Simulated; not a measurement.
# TePb (Fm-3m): modes against biaxial strain in the (001) plane, part 2 of 3

Aim: how do the optical modes of TePb (Fm-3m) shift and split under this strain?

DFT LDA, scalar-relativistic, plane waves, PAW; PAW set soft_1.

So far. Step 4 (Tight relaxation): The forces vanish by symmetry and the pressure is 0.000 GPa, within the tolerances set. The cell now holds 32.47 Å³/atom.

In doubt: the program warns that the response may not be converged on this k-mesh (step 5), which bears on the force constants and all frequencies.

## Step 5: Zone-centre response at rest

The modes at rest are the reference of the series, and the response to a field gives the dielectric tensor and the Born charges.

The input, input.yaml:

```yaml
crystal:
  lattice:
    - [0.0, 3.1901259266, 3.1901259266]
    - [3.1901259266, 0.0, 3.1901259266]
    - [3.1901259266, 3.1901259266, 0.0]
  atoms:
    - { symbol: Te, position: [0.5, 0.5, 0.5] }
    - { symbol: Pb, position: [0.0, 0.0, 0.0] }
kpoints:
  mp_grid: { grid: [20, 20, 20] }
hamiltonian:
  xc: lda
  pseudopotentials: { kind: paw, paw: { folder: soft_1 }, xc_functional: pbe }
scf:
  occupations: { method: fixed }
output:
  eigenvalues: true
phonons:
  method: dfpt
  dielectric: true
  rigid_motions: translations
```

The run is started by

```sh
$ dft run input.yaml --threads 4 --pin off --max-ram 10240MiB --backend cpu --events-out ev --progress --plain --runs-dir out
```

Numbers of over 12 decimals in the logs are rounded to 6 here.

The program printed:

```text
[...]
Crystal: 2 atoms, lattice volume = 64.931 Å³
Basis set: ecut = 420 eV, 1243 PW (Γ), exchange–correlation on 64×64×64 points (8 copies of the dense FFT grid, shifted against one another)
Bands: 19, of which v1, the nominal top of the filled ones, is band 15 counted from 1 (14 counted from 0)
Symmetry: 48 space group operations
k-points: 641 of 8000 (irreducible under 8 space group operations, time reversal used)
[...]
SCF iter   1: F=—  HF=-18432.522903 eV  |F-HF|=—  |Δ(HF+E_count)|=         —  Δρ=2.55e-2  dr2=1.14e0  ethr=3.10e-3  ⟨swp⟩=5.0  Hψ=55034  notcnv=0  defer=1180
[...]
SCF iter   9: F=-18432.131796 eV  HF=-18432.131796 eV  |F-HF|=7.28e-12  |Δ(HF+E_count)|=  6.55e-11  Δρ=7.79e-8  dr2=3.08e-12  ethr=1.00e-12  ⟨swp⟩=11.2  Hψ=89585  notcnv=0
SCF 1 converged in 9 iterations: F = -18432.131796 eV  dr2 = 3.08e-12
[...]
NSCF: frozen V_eff on 1 k-points
DFPT response loops at Γ: preconditioner auto → none (the input reference at scf.mixing.eps_inf says where Resta's filter doesn't serve); β = 0.50; Broyden in place of MSR1
── the response to a field inside a basis, on 20×20×20 k-points: an SCF that follows is theirs, and a resumed run solves both again ──
Bands: 16, of which v1, the nominal top of the filled ones, is band 15 counted from 1 (14 counted from 0)
k-points: 770 of 8000 (irreducible under 12 space group operations)
[...]
Eigensolver: Dense (770 Hₖ)
SCF iter   1: F=—  HF=-18432.122584 eV  |F-HF|=—  |Δ(HF+E_count)|=         —  Δρ=1.26e-4  dr2=2.17e-6  ethr=1.00e-1
[...]
SCF iter   3: F=-18432.122584 eV  HF=-18432.122584 eV  |F-HF|=2.68e-8  |Δ(HF+E_count)|=   2.29e-7  Δρ=1.04e-5  dr2=5.13e-8  ethr=1.56e-9
SCF 1 converged in 3 iterations: F = -18432.122584 eV  dr2 = 5.13e-8
[...]
WARN: field response: ε∞ stands inside a basis, on 20×20×20 points; the force constants stand on the 20×20×20 k-mesh, whose period is 13.26 times the interband length at k = (0.0000, 0.0000, -0.5000), direct gap 0.576 eV, under 14: take them and everything formed from them as unconverged, and compare with a denser kpoints.mp_grid
SCF converged after 9 iterations
Free energy (F): -18432.131796 eV
[...]
Internal energy: -18432.131796 eV  (E = F + TS)
E sigma→0 (E₀):  -18432.131796 eV
Fermi energy:    9.052295 eV
[...]
--- Band table (eV; the first three rows and the last of 641) ---
  k-point 0: bands = [... 11 lower, 3.4107, 7.5833, 7.5833, 7.5833, 13.1015, 13.1015, 13.1015, 14.8275]
  k-point 1: bands = [... 11 lower, 3.3273, 7.5901, 7.5901, 7.6334, 12.9364, 12.9842, 12.9842, 14.7549]
  k-point 2: bands = [... 11 lower, 3.0937, 7.6107, 7.6107, 7.7680, 12.5377, 12.6814, 12.6814, 14.6427]
  k-point 640: bands = [... 11 lower, 0.8369, 5.0067, 5.0067, 8.6620, 10.6186, 14.2567, 14.2567, 15.9553]
--- Phonons (Γ-DFPT): 2 representative perturbations + reference, on 641 of 8000 k-points (Σ response iterations 6) ---
  k mesh reduced under 8 symmetry operations, with k and −k counted as one. Each operation leaves every solved perturbation unchanged. A smaller set is not considered because the run solves the response to a homogeneous field
  ASR residual: 9.343e-5 → 0.000e0 eV/Å²; symmetrization residual: 6.314e-6 eV/Å²
  ASR residual per site (eV/Å²): 2.23e-5 9.34e-5
  Γ frequencies (cm⁻¹): 0.00 0.00 0.00 47.46 47.46 47.46
  ε∞ (high-frequency dielectric tensor):
       32.784196     0.000000     0.000000
        0.000000    32.784196     0.000000
        0.000000     0.000000    32.784196
  ε⁰ (static dielectric tensor: ions relaxed, cell fixed):
      189.196621    -0.000000     0.000000
       -0.000000   189.196621     0.000000
        0.000000     0.000000   189.196621
  ε⁰ − ε∞ (ionic part):
      156.412426    -0.000000     0.000000
       -0.000000   156.412426     0.000000
        0.000000     0.000000   156.412426
  softest optical mode at Γ: 47.46 cm⁻¹; the repairs (sum rule, projections) moved no ω² at Γ by more than (0.45 cm⁻¹)²
  Born effective charges Z* (e; rows j = field, columns β = displacement):
    site 0:
        -6.05909   -0.00000   -0.00000
         0.00000   -6.05909   -0.00000
        -0.00000    0.00000   -6.05909
    site 1:
         6.05909    0.00000    0.00000
        -0.00000    6.05909    0.00000
         0.00000   -0.00000    6.05909
  Z* charge neutrality: 6.717e-3 e pre-enforcement
  solved inside a basis spanned on kpoints, on 20×20×20 k-points, its susceptibility summed on 24×24×24: ε∞ is read to err by 1.2e-1, Z* by 2.7e-2 e (field_mesh: kpoints solves on kpoints); Z* is corrected for what the basis lacks
  optical modes at Γ without the LO–TO term, one row a degenerate level:
      ω (cm⁻¹)  modes    IR ((D/Å)²/amu)
         47.46      3            32.1768
  optical modes at Γ + LO–TO along q̂ = [1.0000, 0.0000, 0.0000]:
      ω (cm⁻¹)  modes    IR ((D/Å)²/amu)
         47.46      2            21.4512
        114.01      1            10.7256
  optical modes at Γ + LO–TO along q̂ = [0.0000, 1.0000, 0.0000]:
      ω (cm⁻¹)  modes    IR ((D/Å)²/amu)
         47.46      2            21.4512
        114.01      1            10.7256
  optical modes at Γ + LO–TO along q̂ = [0.0000, 0.0000, 1.0000]:
      ω (cm⁻¹)  modes    IR ((D/Å)²/amu)
         47.46      2            21.4512
        114.01      1            10.7256
```

Elapsed: 6.1 min, on 4 threads of Arm Neoverse N1, shared host; peak memory 3.1 GiB; 24 min of CPU time.

In the SCF lines HF is the Harris–Foulkes energy and dr2 the Hartree energy of the density residual, in eV; the loop may stop once dr2 is under the threshold and the program's other checks hold. Hψ counts applications of the Hamiltonian.

This step gave:

| Quantity | Value |
| --- | --- |
| sum-rule residual before enforcement | 9.34e-5 eV/Å² |
| miss of the charge sum rule | 0.006717 e |
| estimated error of the dielectric tensor | 0.1229 |
| estimated error of the Born charges | 0.02664 e |
| point group | m-3m |
| highest optical mode at the zone centre (no LO-TO term) | 47.46 cm⁻¹ |
| lowest optical zone-centre mode | 47.46 cm⁻¹ |
| mean high-frequency dielectric constant | 32.78 |
| largest Born charge (third of the trace) | -6.059 e |
| mean static dielectric constant | 189.2 |
| top of the zone-centre spectrum with the field | 114.0 cm⁻¹ |

Without the LO-TO term. Patterns of degenerate modes are one choice out of their space. Modes at Γ, with each element's share of the kinetic energy:

```
mode  frequency (cm⁻¹)  symmetry  Te %  Pb %
   1               0.0  acoustic    38    62
   2               0.0  acoustic    38    62
   3               0.0  acoustic    38    62
   4              47.5       T1u    62    38
   5              47.5       T1u    62    38
   6              47.5       T1u    62    38
```

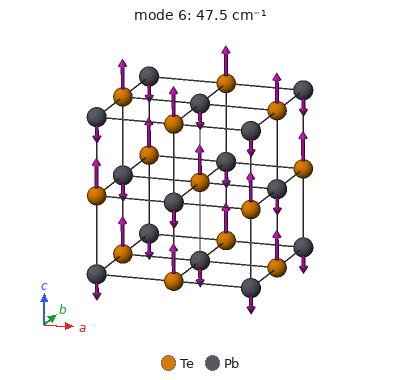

Displacement patterns of mode 6 at Γ; arrows are exaggerated. Some periodic images of atoms are drawn too.

Optical modes at the zone centre, without and with the macroscopic field of the longitudinal modes; each column is sorted by frequency, so a row need not hold one and the same mode. Modes with and without the field, by row:

| rank among optical modes | no field (cm⁻¹) | q along (1, 0, 0) (cm⁻¹) |
| --- | --- | --- |
| 1 | 47.5 | 47.5 |
| 2 | 47.5 | 47.5 |
| 3 | 47.5 | 114 |

Born charge (rows field, columns displacement) (e), principal values of the symmetric part by kind of site:

```csv
atom,atoms with these values,low,middle,high,mean
Te1,1,-6.06,-6.06,-6.06,-6.06
Pb2,1,6.06,6.06,6.06,6.06
```

In full for Pb2:

```
6.06 0.00 0.00
0.00 6.06 0.00
0.00 0.00 6.06
```

High-frequency dielectric tensor:

```
32.78  0.00  0.00
 0.00 32.78  0.00
 0.00  0.00 32.78
```

Static dielectric tensor (ions relaxed, fixed cell):

```
189.2   0.0   0.0
  0.0 189.2   0.0
  0.0   0.0 189.2
```

Transverse modes. Lines of the infrared spectrum (strongest = 100):

| position (cm⁻¹) | label | relative intensity |
| --- | --- | --- |
| 48 | T1u | 100 |

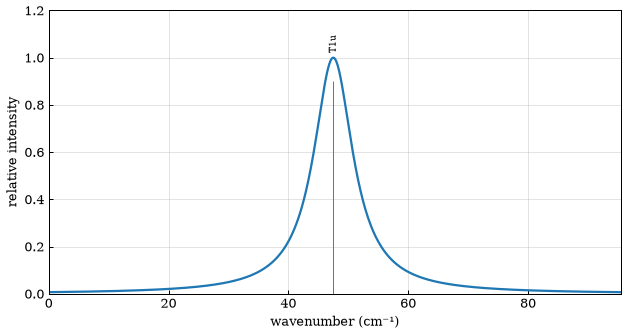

The infrared spectrum, broadened with Lorentzians of width 8 cm⁻¹; bars mark the lines.

Before it was imposed, the acoustic sum rule was missed by 9.3e-5 eV/Å² and the charge sum rule by 0.0067 e. Small misses are needed for a sound result but don't prove that mesh and cutoff are converged. The lowest optical mode is real, 47.5 cm⁻¹.

The log warns of the k mesh: “the force constants stand on the 20×20×20 k-mesh, whose period is 13.26 times the interband length at k = (0.0000, 0.0000, -0.5000), direct gap 0.576 eV, under 14: take them and everything formed from them as unconverged”. So the frequencies of this run count as unconverged too.

## Step 6: Relaxation of a member: biaxial strain of +2 % in the (001) plane

The cell takes a biaxial strain of +2 % in the (001) plane. The strained lengths are held, while the rest of the cell and the atoms relax.

input.yaml, the sections that differ from step 5:

```yaml
crystal:
  lattice:
    - [0.0, 3.2539284452, 3.18795872]
    - [3.2539284452, 0.0, 3.18795872]
    - [3.2539284452, 3.2539284452, 0.0]
  atoms:
    - { symbol: Te, position: [0.5, 0.5, 0.5] }
    - { symbol: Pb, position: [0.0, 0.0, 0.0] }
  conventional_axes: [[-1, 1, 1], [1, -1, 1], [1, 1, -1]]
scf:
  occupations: { method: gaussian, width: 0.02 }
output:
  forces: true
  stress: true
  eigenvalues: true
relax:
  adjacent_minimum: "off"
  f_tol: 0.001
  max_steps: 60
  cell: { stress_tol: 0.01, fix: [a, b, gamma] }
# kpoints, hamiltonian: as in step 5
# phonons: removed
```

The program printed:

```text
[...]
Crystal: 2 atoms, lattice volume = 67.509 Å³
Basis set: ecut = 420 eV, 1323 PW (Γ)
Bands: 19, of which v1, the nominal top of the filled ones, is band 15 counted from 1 (14 counted from 0)
Symmetry: 16 space group operations
[...]
k-points: 641 of 8000
[...]
k-point 640: bands = [... 11 lower, 0.9321, 3.9105, 5.6148, 5.6148, 11.6840, 13.7695, 13.7695, 15.2484]
--- Relaxed structure (3 steps of the walk, 3 accepted, 1 SCFs on fresh bases) ---
[...]
cell:  # Å, volume = 67.4596 Å³
    - [0.0, 3.2539284452, 3.185648]
    - [3.2539284452, 0.0, 3.185648]
    - [3.2539284452, 3.2539284452, 0.0]
  atoms:
    - { symbol: Te, position: [0.5, 0.5, 0.5] }
    - { symbol: Pb, position: [0, 0, 0] }
[key lines of the parts left out:]
SCF converged after 6 iterations
Free energy (F): -18432.110603 eV
Fermi energy:    8.749643 eV
P = ⅓ Tr σ = -1.6449 GPa (-16.449 kbar)
```

Elapsed: 75 s, on 4 threads; peak memory 0.92 GiB.

Little changed from the start: no atom moved by 0.005 Å and no cell edge by 0.1 %.

Numbers from this step:

- pressure: -1.645 GPa
- gap on the k-mesh: 0.6333 eV
- volume per atom: 33.73 Å³

The forces vanish by symmetry.

## Step 7: Modes of this member: biaxial strain of +2 % in the (001) plane

The zone-centre modes follow for biaxial strain of +2 % in the (001) plane, with the response to a field.

input.yaml, the sections that differ from step 6:

```yaml
crystal:
  lattice:
    - [0.0, 3.2539284452, 3.1856475317]
    - [3.2539284452, 0.0, 3.1856475317]
    - [3.2539284452, 3.2539284452, 0.0]
  atoms:
    - { symbol: Te, position: [0.5, 0.5, 0.5] }
    - { symbol: Pb, position: [0.0, 0.0, 0.0] }
scf:
  occupations: { method: fixed }
output:
  eigenvalues: true
phonons:
  method: dfpt
  dielectric: true
  rigid_motions: translations
# kpoints, hamiltonian: as in step 6
# relax: removed
```

The program printed:

```text
[...]
Crystal: 2 atoms, lattice volume = 67.460 Å³
Basis set: ecut = 420 eV, 1323 PW (Γ), exchange–correlation on 64×64×64 points (8 copies of the dense FFT grid, shifted against one another)
Bands: 19, of which v1, the nominal top of the filled ones, is band 15 counted from 1 (14 counted from 0)
Symmetry: 16 space group operations
k-points: 2112 of 8000 (irreducible under 2 space group operations, time reversal used)
[...]
SCF iter   1: F=—  HF=-18432.535276 eV  |F-HF|=—  |Δ(HF+E_count)|=         —  Δρ=2.57e-2  dr2=1.26e0  ethr=3.10e-3  ⟨swp⟩=5.0  Hψ=179615  notcnv=0  defer=4003
[...]
SCF iter   8: F=-18432.110604 eV  HF=-18432.110604 eV  |F-HF|=1.46e-11  |Δ(HF+E_count)|=   2.04e-9  Δρ=1.63e-7  dr2=1.23e-11  ethr=1.00e-12  ⟨swp⟩=10.2  Hψ=340169  notcnv=0
SCF 1 converged in 8 iterations: F = -18432.110604 eV  dr2 = 1.23e-11
[...]
the response loops of the zone centre start from zero, take more passes and end by a threshold: the memory limit or budget leaves too little room for the subspace of the ground state's own states beside the solves, or none could be made (phonons.method)
[...]
Bands: 16, of which v1, the nominal top of the filled ones, is band 15 counted from 1 (14 counted from 0)
k-points: 2100 of 8000 (irreducible under 4 space group operations)
[...]
Eigensolver: Dense (2100 Hₖ)
SCF iter   1: F=—  HF=-18432.104091 eV  |F-HF|=—  |Δ(HF+E_count)|=         —  Δρ=1.20e-4  dr2=1.96e-6  ethr=1.00e-1
[...]
SCF iter   3: F=-18432.104092 eV  HF=-18432.104092 eV  |F-HF|=1.09e-8  |Δ(HF+E_count)|=   2.34e-7  Δρ=8.80e-6  dr2=2.88e-8  ethr=1.43e-9
SCF 1 converged in 3 iterations: F = -18432.104092 eV  dr2 = 2.88e-8
[...]
SCF converged after 8 iterations
Free energy (F): -18432.110604 eV
[...]
Internal energy: -18432.110604 eV  (E = F + TS)
E sigma→0 (E₀):  -18432.110604 eV
Fermi energy:    8.433005 eV
[...]
--- Band table (eV; the first three rows and the last of 2112) ---
  k-point 0: bands = [... 11 lower, 2.6930, 6.9632, 7.1788, 7.1788, 12.2736, 12.2736, 12.7690, 14.2485]
  k-point 1: bands = [... 11 lower, 2.6205, 6.9859, 7.1834, 7.2060, 12.1348, 12.1682, 12.6354, 14.2089]
  k-point 2: bands = [... 11 lower, 2.4153, 7.0379, 7.1975, 7.2919, 11.7844, 11.8935, 12.3060, 14.1135]
  k-point 2111: bands = [... 11 lower, 0.9321, 3.9105, 5.6148, 5.6148, 11.6840, 13.7695, 13.7695, 15.2484]
[...]
ASR residual: 2.632e-4 → 0.000e0 eV/Å²; symmetrization residual: 2.200e-4 eV/Å²
  ASR residual per site (eV/Å²): 2.63e-4 1.56e-4
  Γ frequencies (cm⁻¹): 0.00 0.00 0.00 11.09 11.09 48.74
  ε∞ (high-frequency dielectric tensor):
       30.027385     0.000000     0.000000
        0.000000    30.027385     0.000000
        0.000000     0.000000    31.985469
  ε⁰ (static dielectric tensor: ions relaxed, cell fixed):
     2553.310886     0.000000     0.000000
        0.000000  2553.310886     0.000000
        0.000000     0.000000   187.280316
  ε⁰ − ε∞ (ionic part):
     2523.283502     0.000000     0.000000
        0.000000  2523.283502     0.000000
        0.000000     0.000000   155.294847
[...]
Born effective charges Z* (e; rows j = field, columns β = displacement):
    site 0:
        -5.79851    0.00000    0.00000
         0.00000   -5.79851    0.00000
         0.00000    0.00000   -6.31970
    site 1:
         5.79851    0.00000    0.00000
         0.00000    5.79851    0.00000
         0.00000    0.00000    6.31970
  Z* charge neutrality: 6.154e-3 e pre-enforcement
[...]
optical modes at Γ without the LO–TO term, one row a degenerate level:
      ω (cm⁻¹)  modes    IR ((D/Å)²/amu)
         11.09      2            19.6458
         48.74      1            11.6681
  optical modes at Γ + LO–TO along q̂ = [1.0000, 0.0000, 0.0000]:
      ω (cm⁻¹)  modes    IR ((D/Å)²/amu)
         11.09      1             9.8229
         48.74      1            11.6681
        102.30      1             9.8229
  optical modes at Γ + LO–TO along q̂ = [0.0000, 1.0000, 0.0000]:
      ω (cm⁻¹)  modes    IR ((D/Å)²/amu)
         11.09      1             9.8229
         48.74      1            11.6681
        102.30      1             9.8229
  optical modes at Γ + LO–TO along q̂ = [0.0000, 0.0000, 1.0000]:
      ω (cm⁻¹)  modes    IR ((D/Å)²/amu)
         11.09      2            19.6458
        117.94      1            11.6681
```

Run time: 28 min. Hardware: 4 threads; peak memory 8.5 GiB.

Numbers from this step:

- sum-rule residual before enforcement: 2.63e-4 eV/Å²
- miss of the charge sum rule: 0.006154 e
- estimated error of the dielectric tensor: 0.1195
- estimated error of the Born charges: 0.02884 e
- point group: 4/mmm
- highest optical mode at the zone centre (no LO-TO term): 48.74 cm⁻¹
- lowest optical zone-centre mode: 11.09 cm⁻¹
- mean high-frequency dielectric constant: 30.68
- largest Born charge (third of the trace): -5.972 e
- mean static dielectric constant: 1765
- top of the zone-centre spectrum with the field: 117.9 cm⁻¹

Without the LO-TO term. Patterns of degenerate modes are one choice out of their space. The modes at Γ (shares of kinetic energy by element, %):

```csv
mode,frequency (cm⁻¹),symmetry,Te %,Pb %
1,0.0,acoustic,38,62
2,0.0,acoustic,38,62
3,0.0,acoustic,38,62
4,11.1,Eu,62,38
5,11.1,Eu,62,38
6,48.7,A2u,62,38
```

Transverse modes. Lines of the infrared spectrum (strongest = 100):

| position (cm⁻¹) | label | relative intensity |
| --- | --- | --- |
| 11 | Eu | 100 |
| 49 | A2u | 59 |

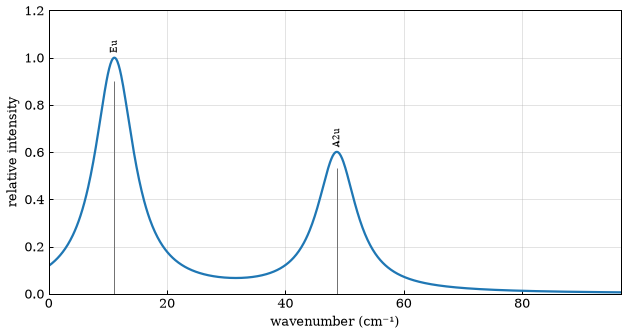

The infrared spectrum, broadened with Lorentzians of width 8 cm⁻¹; bars mark the lines.

Without the LO-TO term the lowest optical mode is real, 11.1 cm⁻¹, and the highest lies at 48.7 cm⁻¹.

Between step 5 and this run (strain 2 %) the value for the mean high-frequency dielectric constant moves from 32.8 to 30.7 (-6 %).

## Step 8: Relaxation of a member: biaxial strain of -2 % in the (001) plane

The cell takes a biaxial strain of -2 % in the (001) plane. The strained lengths are held, while the rest of the cell and the atoms relax.

input.yaml, the sections that differ from step 7:

```yaml
crystal:
  lattice:
    - [0.0, 3.126323408, 3.1921280198]
    - [3.126323408, 0.0, 3.1921280198]
    - [3.126323408, 3.126323408, 0.0]
  atoms:
    - { symbol: Te, position: [0.5, 0.5, 0.5] }
    - { symbol: Pb, position: [0.0, 0.0, 0.0] }
  conventional_axes: [[-1, 1, 1], [1, -1, 1], [1, 1, -1]]
scf:
  occupations: { method: gaussian, width: 0.02 }
output:
  forces: true
  stress: true
  eigenvalues: true
relax:
  adjacent_minimum: "off"
  f_tol: 0.001
  max_steps: 60
  cell: { stress_tol: 0.01, fix: [a, b, gamma] }
# kpoints, hamiltonian: as in step 7
# phonons: removed
```

The program printed:

```text
[...]
Crystal: 2 atoms, lattice volume = 62.399 Å³
Basis set: ecut = 420 eV, 1243 PW (Γ)
Bands: 19, of which v1, the nominal top of the filled ones, is band 15 counted from 1 (14 counted from 0)
Symmetry: 16 space group operations
[...]
k-points: 641 of 8000
[...]
k-point 640: bands = [... 11 lower, 2.3181, 4.6237, 6.5080, 6.5080, 12.7329, 15.4667, 15.4667, 16.5804]
--- Relaxed structure (3 steps of the walk, 3 accepted, 1 SCFs on fresh bases) ---
[...]
cell:  # Å, volume = 62.4359 Å³
    - [0, 3.126323408, 3.194011]
    - [3.126323408, 0, 3.194011]
    - [3.126323408, 3.126323408, 0]
  atoms:
    - { symbol: Te, position: [0.5, 0.5, 0.5] }
    - { symbol: Pb, position: [0, 0, 0] }
[key lines of the parts left out:]
SCF converged after 5 iterations
Free energy (F): -18432.106995 eV
Fermi energy:    9.974844 eV
P = ⅓ Tr σ = 2.1618 GPa (21.618 kbar)
```

Elapsed: 70 s, on 4 threads; peak memory 0.88 GiB; 4.6 min of CPU time.

Little changed from the start: no atom moved by 0.005 Å and no cell edge by 0.1 %.

Numbers from this step:

```
pressure          : 2.162 GPa
gap on the k-mesh : 0.4542 eV
volume per atom   : 31.22 Å³
```

The forces vanish by symmetry.

(Continued in part 3 of 3.)

[Logs are printed without paths, hosts, clocks, repeated set-up lines and the standing remarks that a program may print on its own settings, such as how far it seeks lower states.]

[Hosts, paths, dates, database ids (printed as entryN), source tags and the programs' standing remarks are cut or masked in the printed files.]
